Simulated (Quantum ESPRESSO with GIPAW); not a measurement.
# Chemical-shift anisotropy of ¹³C in KHCO₃

Kalicinite (KHCO₃) in the monoclinic space group P2₁/c. The magnetic shielding tensors come from a GIPAW calculation (PBEsol, Quantum ESPRESSO), after the atoms had been relaxed with PBEsol-D3(BJ) in the given cell. A straight line, fitted to 5 measured shifts of other solids with a scatter of 0.8 ppm, turns shielding into shift; the zero is tetramethylsilane. The plot shows what the C site would give in a powder that doesn't spin, from the shielding tensor alone; couplings to other nuclei are left out, and 1.5 ppm of broadening is added.

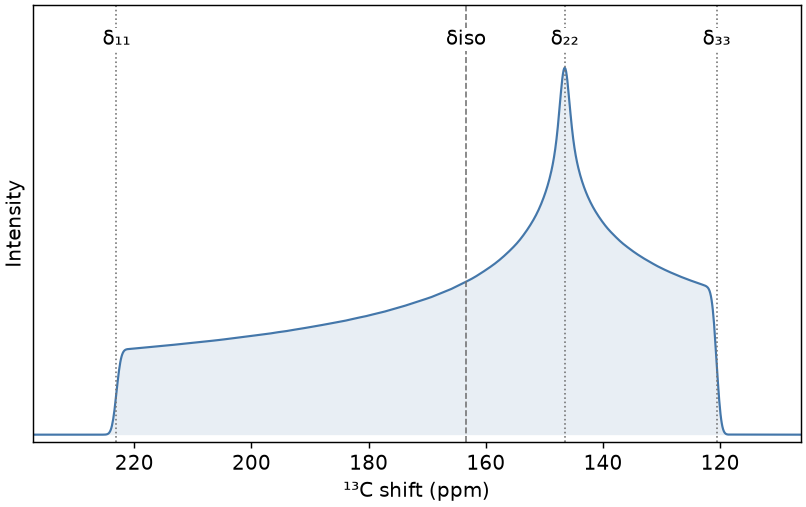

## Exercises

1. At which shifts do the tensor's principal values lie?
2. Where would the line stand under fast magic-angle spinning?
3. How large is the span?

## Answers

1. 223.0, 146.5 and 120.6 ppm: the two ends and the peak between them.
2. At their mean, 163.4 ppm.
3. 102.4 ppm.

Each C atom has three O at 1.26 to 1.35 Å. The most shielded direction (δ₃₃) stands at right angles to the plane of the three O neighbours.

Wall times in the study that this comes from, which may hold more runs than are used here (PBEsol, KHCO3, 24 atoms, k-mesh 4×3×1, cutoff 40 Ry), all on 8 MPI ranks of AMD EPYC 7B13 (Zen 3), shared host:

| program | run | wall time |
| --- | --- | --- |
| Quantum ESPRESSO's pw.x | SCF | 39 s |
| Quantum ESPRESSO's gipaw.x | NMR shieldings | 4.1 min |

Each time is that of one step. Some steps read the files of earlier runs, which need not all be listed here.

[This study's Quantum ESPRESSO runs used a patched development version (8.0dev).]
